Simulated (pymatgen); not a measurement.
# SeO₂ seen with X-rays and with neutrons

SeO₂ in the orthorhombic space group Pbam, a = 8.676 Å, b = 8.773 Å and c = 5.208 Å (computed by DFT). Both patterns were computed from this one structure by kinematic theory, for Cu Kα₁ radiation (1.5406 Å) and neutrons of 1.594 Å (nuclear scattering alone). The axis Q = 4π sin θ/λ doesn’t depend on the wavelength, so lines of the same planes stand at the same place.

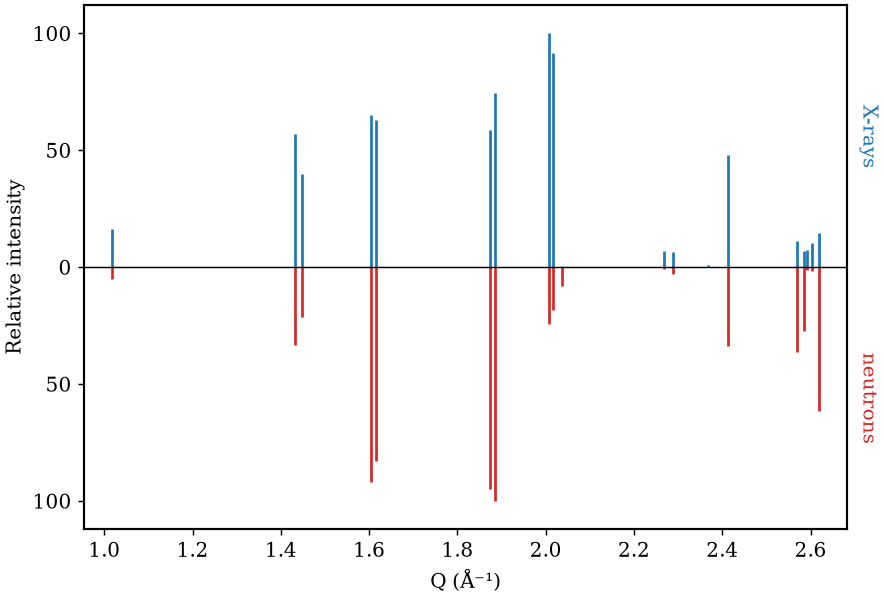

In the range that both cover, (121) (d = 3.129 Å) is the strongest line with X-rays and (201) (d = 3.333 Å) with neutrons. (112) goes from 15 % with X-rays to 62 % with neutrons. (121) goes from 100 % with X-rays to 24 % with neutrons. X-rays scatter from electrons, so Se with 34 of them outweighs O with 8, and the atoms' scattering falls off towards high Q. Neutrons scatter from nuclei, without such a fall-off, and with scattering lengths that have nothing to do with the number of electrons: 8.0 fm for Se and 5.8 fm for O. The X-ray pattern was computed with B factors of 0.9 to 1.4 Å², the neutron pattern with B factors of 1.0 to 1.6 Å². Both patterns are scaled to their strongest line in the range shown; lines under about 0.5 % are missing. The run says nothing on whether this crystal structure is the stable one.

Run times and hardware (pymatgen, SeO2), all on 1 thread of AMD EPYC 7R43 (Zen 3), shared host:

| run | wall time |
| --- | --- |
| X-ray powder pattern | 2.6 s |
| neutron powder pattern | 2.7 s |
